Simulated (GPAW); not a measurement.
# The B K edge of Sc₃InB beside the emission into the same level

Sc₃InB (space group Pm3̄m, No. 221); a = 4.560 Å. Nearest to the absorbing atom are six Sc at 2.28 Å. GPAW gave the spectrum, with LDA and dipole transitions into the empty bands. The core level stays filled, so the final states are those of the ground state. The lines are broadened by a Gaussian of 0.9 eV full width that widens to 3.5 eV at 25 eV.

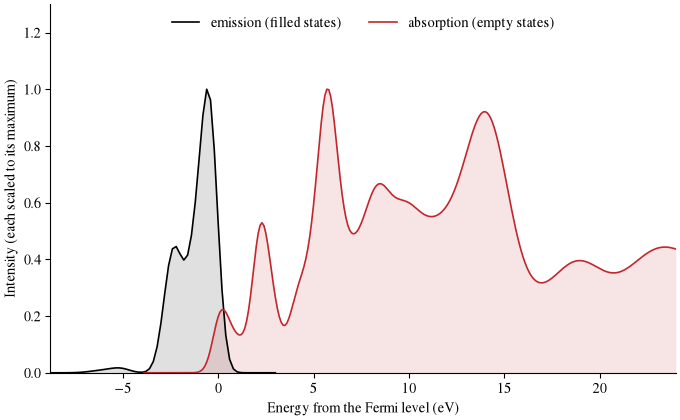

The emission is strongest 0.6 eV below the Fermi level, the absorption 5.7 eV above it. There is no gap on the mesh used, so the filled and empty parts meet. Both parts show the p character at the B atom: emission that of the filled bands, absorption that of the empty ones. Such bands belong to the neighbours as well. The missing core hole would change the absorption, in the first few eV most of all.

Unless a measurement is named, the values are calculated.

What the underlying runs cost (GPAW, LDA, Sc3InB, 5 atoms, cutoff 430 eV), all on 4 MPI ranks of Arm Neoverse V2, shared host:

| run | k-mesh | spectrum's k-mesh | empty bands | wall time |
| --- | --- | --- | --- | --- |
| SCF | 6×6×6 | – | – | 42 s |
| core-level spectrum | 8×8×8 | 6×6×6 | 75 | 74 s |
